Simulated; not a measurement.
# Nb on the Al site in AlP: how the atoms around it move

Nb on the Al site in AlP, a crystal with space group F4̄3m: charge state +2, in a supercell of 54 atoms. The atoms were relaxed with r²SCAN.

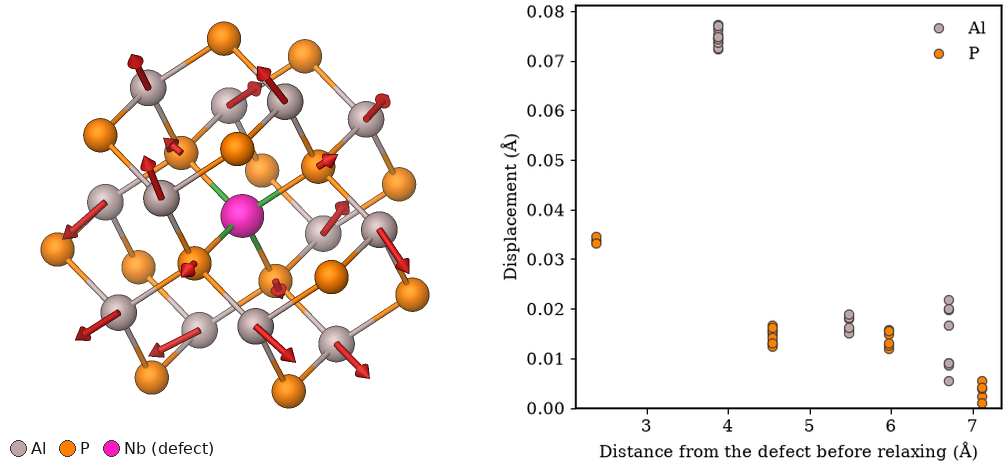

Left: the surroundings of the defect before relaxing, with arrows 19 times as long as the displacements. Right: how far each other atom moves.

The nearest neighbours of the Nb atom are four P. Their distance from it grows from 2.37 to 2.41 Å on average. The largest displacement of another atom is 0.08 Å; beyond 5.8 Å, half the shortest distance between a defect and its periodic image, no atom moves by more than 0.03 Å.

Measured cost: 3.5 min on 4 threads of Arm Neoverse V2, shared host (relaxation of atoms, r2SCAN, NbAl26P27, 54 atoms, charge +2, k-mesh 2×2×2, cutoff 500 eV).
